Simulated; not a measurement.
**AlBH₄SSi: single points with varied inputs**

Aim: run AlBH₄SSi under a spread of inputs, and see what each costs and gives.

The runs use an electronic-structure code, Gaussian basis; the settings change from run to run.

### Step 1. The relaxed structure

The geometry comes from an earlier relaxation with PBE0-D4 in a triple-zeta def2 set; it is a stationary point, not always the lowest conformer.

SMILES `[BH2][Al]1[SiH2][S]1`, 8 atoms, charge 0, spin multiplicity 1.

Atoms are counted from 1 here; the program's logs count them from 0.

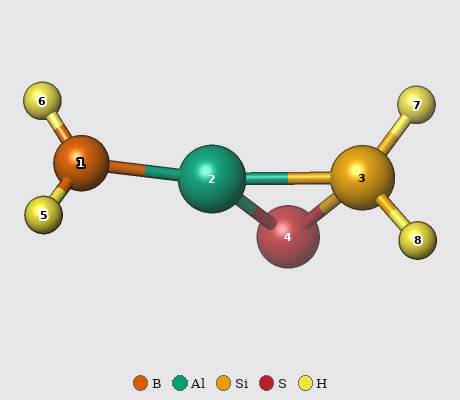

The structure; boron orange, aluminium teal, silicon amber, sulfur red, hydrogen yellow; atoms are numbered from 1 in the order of the file.

Geometry (Å):

```xyz
8
AlBH4SSi
B    -1.10947    2.05297   -0.53493
Al   -0.10957    0.24063   -0.18800
Si    0.86798   -1.65260    0.77282
S     0.89828   -1.29523   -1.37855
H    -2.29173    2.08766   -0.71147
H    -0.52756    3.09763   -0.52547
H     2.22931   -1.69595    1.36851
H     0.13497   -2.89231    1.14129
```

### Step 2. wB97/def2-SVPD

This run has high accuracy.

Contents of in.yaml:

```yaml
crystal:
  periodic: [false, false, false]
  atoms:
    - {symbol: B, position_ang: [-1.109471, 2.052972, -0.534926]}
    - {symbol: Al, position_ang: [-0.109574, 0.240627, -0.187996]}
    - {symbol: Si, position_ang: [0.867980, -1.652602, 0.772815]}
    - {symbol: S, position_ang: [0.898275, -1.295235, -1.378547]}
    - {symbol: H, position_ang: [-2.291728, 2.087665, -0.711472]}
    - {symbol: H, position_ang: [-0.527561, 3.097631, -0.525468]}
    - {symbol: H, position_ang: [2.229306, -1.695946, 1.368506]}
    - {symbol: H, position_ang: [0.134973, -2.892311, 1.141289]}
basis:
  gaussian: {orbitals: def2-SVPD}
hamiltonian: {xc: {name: wB97}}
accuracy: high
output: {forces: true}
```

Command:

```sh
$ dft run in.yaml --threads 2 --pin off --events-out ev --progress --plain --max-ram 4352MiB
```

The program printed:

```text
Functional definition: wB97
  name "wB97"
  cite "Chai & Head-Gordon, J. Chem. Phys. 128, 084106 (2008) doi:10.1063/1.2834918"
  cite "Becke, J. Chem. Phys. 107, 8554 (1997) doi:10.1063/1.475007"
  parameter omega = 0.4/bohr
  parameter cx1 = 1.13116
  parameter cx2 = -2.74915
  parameter cx3 = 12.0900
  parameter cx4 = -5.71642
  parameter css1 = -2.55352
  parameter css2 = 11.8926
  parameter css3 = -26.9452
  parameter css4 = 17.0927
  parameter cos1 = 3.99051
  parameter cos2 = -17.0066
  parameter cos3 = 1.07292
  parameter cos4 = 8.88211
  # The coefficients of nought are those of the uniform gas.
  exchange = spin_sum(e_x_unif_sr(omega)*poly(b97_u_x, 1, cx1, cx2, cx3, cx4)) + exact_x_lr(omega)
  correlation = spin_sum(e_c_pw_same_spin*poly(b97_u_same, 1, css1, css2, css3, css4))
      + integral(e_c_pw_opposite_spin*poly(b97_u_opposite, 1, cos1, cos2, cos3, cos4))
2416 factors; integrals over basis functions are off by at most 3.6e-9 eV
882 factors; integrals over basis functions are off by at most 2.2e-9 eV
mean field evaluation 1: about -26040.3853 eV, gradient 1.9e1 eV
mean field evaluation 2: about -26041.3832 eV, gradient 1.3e1 eV
mean field evaluation 4: about -26041.9459 eV, gradient 3.5e-1 eV
mean field evaluation 8: about -26041.9478 eV, gradient 4.6e-2 eV
mean field evaluation 16: about -26041.9479 eV, gradient 7.4e-5 eV
mean field -26041.94787032 eV, -957.0239323679 hartree, gradient 3.9e-8 eV, S^2 0.000000; 0 other end points of the search recorded, 0 dependent functions left out
the calculation of the forces begins
reference -26041.94786880 eV, -957.0239323122 hartree; 26, 26 occupied and 101, 101 virtual orbitals, 2416 factors
Total energy: -26041.94786880 eV, -957.0239323122 hartree
Atom 0 at    -1.109471     2.052972    -0.534926 Å, force     0.092555    -0.176384     0.073311 eV/Å
Atom 1 at    -0.109574     0.240627    -0.187996 Å, force     0.151288    -0.281174     0.090519 eV/Å
Atom 2 at     0.867980    -1.652602     0.772815 Å, force    -0.115997     0.197506     0.042069 eV/Å
Atom 3 at     0.898275    -1.295235    -1.378547 Å, force    -0.000570     0.024957    -0.139399 eV/Å
Atom 4 at    -2.291728     2.087665    -0.711472 Å, force    -0.285733     0.026140    -0.065139 eV/Å
Atom 5 at    -0.527561     3.097631    -0.525468 Å, force     0.129598     0.263642    -0.020688 eV/Å
Atom 6 at     2.229306    -1.695946     1.368506 Å, force     0.075010     0.007678     0.016958 eV/Å
Atom 7 at     0.134973    -2.892311     1.141289 Å, force    -0.046151    -0.062366     0.002368 eV/Å
Dipole moment:    -0.281267     0.443850     0.252881 e Å
```

It took 28 s on 2 threads of Arm Neoverse V2, shared host; peak memory 0.75 GiB.

Largest force 0.332 eV/Å, dipole 2.80 D.

### Step 3. wPBEh/cc-pVTZ-DK

This run has charge +1, multiplicity 2.

in.yaml: that of step 2 with these lines changed.

```diff
@@ -12,5 +12,5 @@
 basis:
-  gaussian: {orbitals: def2-SVPD}
-hamiltonian: {xc: {name: wB97}}
-accuracy: high
-output: {forces: true}
+  gaussian: {orbitals: cc-pVTZ-DK}
+total_charge: 1
+magnetization: {spin_polarized: true, initial_magnetization: 1}
+hamiltonian: {xc: {name: wPBEh}}
```

The command is unchanged.

The program printed:

```text
Functional definition: wPBEh
  name "wPBEh"
  cite "Heyd, Scuseria & Ernzerhof, J. Chem. Phys. 118, 8207 (2003) doi:10.1063/1.1564060"
  cite "Krukau, Vydrov, Izmaylov & Scuseria, J. Chem. Phys. 125, 224106 (2006) doi:10.1063/1.2404663"
  cite "Heyd & Scuseria, J. Chem. Phys. 120, 7274 (2004) doi:10.1063/1.1668634"
  cite "Ernzerhof & Perdew, J. Chem. Phys. 109, 3313 (1998) doi:10.1063/1.476928"
  cite "Perdew, Burke & Ernzerhof, Phys. Rev. Lett. 77, 3865 (1996) doi:10.1103/PhysRevLett.77.3865"
  parent pbe
  parameter a = 0.25
  parameter omega = 0.11/bohr
  exchange = wpbe_x - a*pbe_x_sr(omega) + a*exact_x_sr(omega)
  correlation = pbe_c
1311 factors; their error is unknown
108 factors; integrals over basis functions are off by at most 6.3e-7 eV
mean field evaluation 1: about -26088.5617 eV, gradient 2.5e1 eV
mean field evaluation 2: about -26085.8741 eV, gradient 3.2e1 eV
mean field evaluation 4: about -26092.4778 eV, gradient 1.6e0 eV
mean field evaluation 8: about -26092.5850 eV, gradient 5.7e-2 eV
mean field evaluation 16: about -26092.5851 eV, gradient 3.6e-4 eV
mean field -26092.58509481 eV, -958.8848160450 hartree, gradient 1.2e-5 eV, S^2 0.757102; 0 other end points of the search recorded, 0 dependent functions left out
reference -26092.58514410 eV, -958.8848178561 hartree; 26, 25 occupied and 162, 163 virtual orbitals, 1311 factors
Total energy: -26092.58514410 eV, -958.8848178561 hartree
Relativity: scalar
```

It took 8 s on 2 threads of Arm Neoverse V2, shared host; peak memory 0.59 GiB.

⟨S²⟩ 0.757.

### Step 4. PBE/def2-TZVPP

This run has multiplicity 3, atoms shaken by 0.08 Å, D3(BJ) dispersion, high accuracy.

Contents of in.yaml:

```yaml
crystal:
  periodic: [false, false, false]
  atoms:
    - {symbol: B, position_ang: [-1.118480, 1.967423, -0.666685]}
    - {symbol: Al, position_ang: [-0.156087, 0.330021, -0.071236]}
    - {symbol: Si, position_ang: [0.996326, -1.558637, 0.866487]}
    - {symbol: S, position_ang: [0.785446, -1.108385, -1.216405]}
    - {symbol: H, position_ang: [-2.246935, 2.118392, -0.717950]}
    - {symbol: H, position_ang: [-0.648581, 3.177359, -0.389631]}
    - {symbol: H, position_ang: [2.243518, -1.666347, 1.437261]}
    - {symbol: H, position_ang: [0.154619, -2.999504, 1.118513]}
basis:
  gaussian: {orbitals: def2-TZVPP}
magnetization: {spin_polarized: true, initial_magnetization: 2}
hamiltonian: {xc: {name: PBE}, dispersion: d3bj}
accuracy: high
```

Launched as before.

The program printed:

```text
Functional definition: PBE
  name "PBE"
  cite "Perdew, Burke & Ernzerhof, Phys. Rev. Lett. 77, 3865 (1996) doi:10.1103/PhysRevLett.77.3865"
  parent pbe
  parameter kappa = 0.804
  parameter beta = 0.06672455060314922
  exchange = pbe_x(kappa = kappa, mu = beta*pi^2/3)
  correlation = pbe_c(beta = beta)
3553 factors; integrals over basis functions are off by at most 3.2e-8 eV
mean field evaluation 1: about -26026.6176 eV, gradient 3.4e1 eV
mean field evaluation 2: about -25927.1897 eV, gradient 8.3e1 eV
mean field evaluation 4: about -26032.0821 eV, gradient 1.9e1 eV
mean field evaluation 8: about -26035.5894 eV, gradient 3.3e-1 eV
mean field evaluation 16: about -26035.5831 eV, gradient 3.2e-3 eV
mean field evaluation 32: about -26035.5831 eV, gradient 1.8e-7 eV
mean field evaluation 64: about -26034.9587 eV, gradient 2.0e0 eV
mean field -26035.58307303 eV, -956.7900303817 hartree, gradient 2.3e-8 eV, S^2 2.006030; 6 other end points of the search recorded, 0 dependent functions left out
reference -26035.58307741 eV, -956.7900305429 hartree; 27, 25 occupied and 186, 188 virtual orbitals, 3553 factors
Total energy: -26035.77271913 eV, -956.7969997476 hartree
```

Run time: 27 s. Hardware: 2 threads of Arm Neoverse V2, shared host; peak memory 1.1 GiB.

⟨S²⟩ 2.006.

### Step 5. r2SCAN50/aug-pcseg-2

Contents of in.yaml:

```yaml
crystal:
  periodic: [false, false, false]
  atoms:
    - {symbol: B, position_ang: [-1.109471, 2.052972, -0.534926]}
    - {symbol: Al, position_ang: [-0.109574, 0.240627, -0.187996]}
    - {symbol: Si, position_ang: [0.867980, -1.652602, 0.772815]}
    - {symbol: S, position_ang: [0.898275, -1.295235, -1.378547]}
    - {symbol: H, position_ang: [-2.291728, 2.087665, -0.711472]}
    - {symbol: H, position_ang: [-0.527561, 3.097631, -0.525468]}
    - {symbol: H, position_ang: [2.229306, -1.695946, 1.368506]}
    - {symbol: H, position_ang: [0.134973, -2.892311, 1.141289]}
basis:
  gaussian: {orbitals: aug-pcseg-2}
hamiltonian: {xc: {name: r2SCAN50}}
```

Launched as before.

The program printed:

```text
Functional definition: r2SCAN50
  name "r2SCAN50"
  cite "Bursch, Neugebauer, Ehlert & Grimme, J. Chem. Phys. 156, 134105 (2022) doi:10.1063/5.0086040"
  cite "Furness, Kaplan, Ning, Perdew & Sun, J. Phys. Chem. Lett. 11, 8208 (2020) doi:10.1021/acs.jpclett.0c02405"
  cite "Furness, Kaplan, Ning, Perdew & Sun, J. Phys. Chem. Lett. 11, 9248 (2020) doi:10.1021/acs.jpclett.0c03077"
  parent r2scan
  parameter a = 0.5
  parameter k0 = 0.174
  parameter k1 = 0.065
  parameter a1 = 4.9479
  exchange = (1 - a)*r2scan_x(k0 = k0, k1 = k1, a1 = a1) + a*exact_x
  correlation = r2scan_c
1538 factors; their error is unknown
mean field evaluation 1: about -26047.1996 eV, gradient 2.1e1 eV
mean field evaluation 2: about -26048.1328 eV, gradient 1.4e1 eV
mean field evaluation 4: about -26048.6873 eV, gradient 1.0e0 eV
mean field evaluation 8: about -26048.9384 eV, gradient 3.5e-1 eV
mean field evaluation 16: about -26048.9385 eV, gradient 7.9e-5 eV
mean field -26048.93850788 eV, -957.2808335599 hartree, gradient 7.9e-5 eV, S^2 0.000000; 0 other end points of the search recorded, 0 dependent functions left out
reference -26048.93852390 eV, -957.2808341487 hartree; 26, 26 occupied and 262, 262 virtual orbitals, 1538 factors
Total energy: -26048.93852390 eV, -957.2808341487 hartree
```

Run time: 14 s. Hardware: 2 threads of Arm Neoverse V2, shared host; peak memory 0.67 GiB.

### Step 6. wB97X-V/def2-mTZVP

Set apart from the defaults: atoms shaken by 0.15 Å, density fitting with def2-universal-jkfit, a grid of angular degree 23, relativity set to none, high accuracy.

Contents of in.yaml:

```yaml
crystal:
  periodic: [false, false, false]
  atoms:
    - {symbol: B, position_ang: [-1.059621, 2.169034, -0.578143]}
    - {symbol: Al, position_ang: [-0.013848, 0.350877, -0.127505]}
    - {symbol: Si, position_ang: [0.947671, -1.372561, 0.836728]}
    - {symbol: S, position_ang: [1.035801, -1.408157, -1.279886]}
    - {symbol: H, position_ang: [-2.189843, 2.155452, -0.875340]}
    - {symbol: H, position_ang: [-0.430505, 3.026670, -0.280106]}
    - {symbol: H, position_ang: [2.420645, -1.842253, 1.538746]}
    - {symbol: H, position_ang: [0.074449, -2.860129, 1.112263]}
basis:
  gaussian: {orbitals: def2-mTZVP, fitting: {mean_field: def2-universal-jkfit}, final_grid: {core_spheres: 8, valence_spheres: 7, degree: 23}}
hamiltonian: {xc: {name: wB97X-V}, pseudopotentials: {relativity: none}}
accuracy: high
```

Same command.

The program printed:

```text
Functional definition: wB97X-V
  name "wB97X-V"
  cite "Mardirossian & Head-Gordon, Phys. Chem. Chem. Phys. 16, 9904 (2014) doi:10.1039/C3CP54374A"
  cite "Becke, J. Chem. Phys. 107, 8554 (1997) doi:10.1063/1.475007"
  cite "Vydrov & Van Voorhis, J. Chem. Phys. 133, 244103 (2010) doi:10.1063/1.3521275"
  parameter omega = 0.3/bohr
  parameter cx = 0.167
  parameter cx1 = 0.603
  parameter cx2 = 1.194
  parameter css0 = 0.556
  parameter css1 = -0.257
  parameter cos0 = 1.219
  parameter cos1 = -1.850
  parameter b = 6.0
  parameter c = 0.01
  exchange = spin_sum(e_x_unif_sr(omega)*poly(b97_u_x, 1 - cx, cx1, cx2)) + cx*exact_x_sr(omega) + exact_x_lr(omega)
  correlation = spin_sum(e_c_pw_same_spin*poly(b97_u_same, css0, css1))
      + integral(e_c_pw_opposite_spin*poly(b97_u_opposite, cos0, cos1)) + vv10(b, c)
531 factors; integrals over basis functions are off by at most 8.1e-1 eV
531 factors; integrals over basis functions are off by at most 9.1e-7 eV
mean field evaluation 1: about -26043.8265 eV, gradient 2.1e1 eV
mean field evaluation 2: about -26044.6186 eV, gradient 1.9e1 eV
mean field evaluation 4: about -26045.6319 eV, gradient 5.5e-1 eV
mean field evaluation 8: about -26045.6401 eV, gradient 2.0e-2 eV
mean field evaluation 16: about -26045.6401 eV, gradient 2.9e-5 eV
mean field -26045.64009297 eV, -957.1596190478 hartree, gradient 5.3e-8 eV, S^2 0.000000; 0 other end points of the search recorded, 0 dependent functions left out
reference -26045.64009278 eV, -957.1596190408 hartree; 26, 26 occupied and 71, 71 virtual orbitals, 531 factors
Total energy: -26045.64009278 eV, -957.1596190408 hartree
```

It took 19 s on 2 threads of Arm Neoverse V2, shared host.

(Continued in part 2 of 2.)
